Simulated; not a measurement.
# CsI: infrared lines

CsI, cubic, space group Pm3̄m (No. 221); a = 4.401 Å. Zone-centre modes computed with LDA by linear response (a plane-wave cutoff of 844 eV and 6 × 6 × 6 k-points), at the computed lattice constants. Each line is drawn with a width of 4 cm⁻¹, chosen for the plot; the lines are those of transverse modes, and the longitudinal ones of polar modes lie higher.

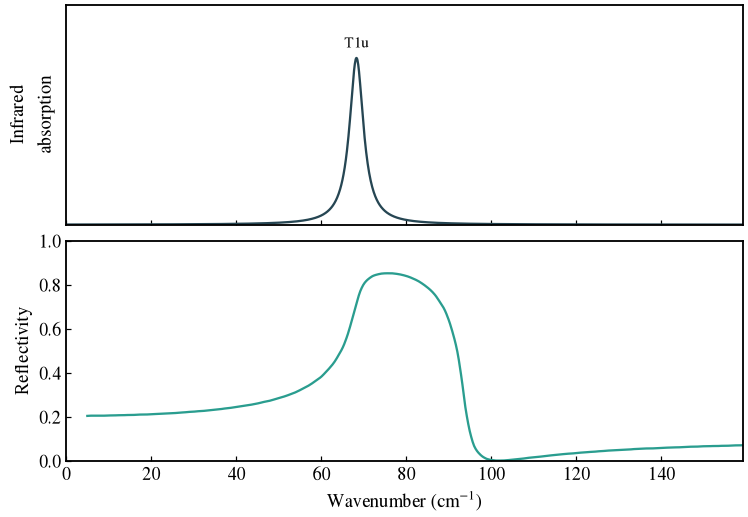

With two atoms in the primitive cell there are 3 optical modes. The two transverse ones lie at 68.3 cm⁻¹; the longitudinal one is lifted by its electric field. The vibrations raise the dielectric constant from 3.71 (electrons alone) to 7.01. By the Lyddane–Sachs–Teller relation the longitudinal partner of the single infrared mode then lies at 94 cm⁻¹. More than 80 % of the light is reflected from about 70 to 85 cm⁻¹: the reststrahlen band. The reflectivity treats each mode as an oscillator whose damping is assumed to be 2 % of its frequency.

The run (DFPT phonons, LDA, CsI, 2 atoms, k-mesh 6×6×6, cutoff 843.6 eV) took 31 s on 2 threads of Arm Neoverse V2, shared host.
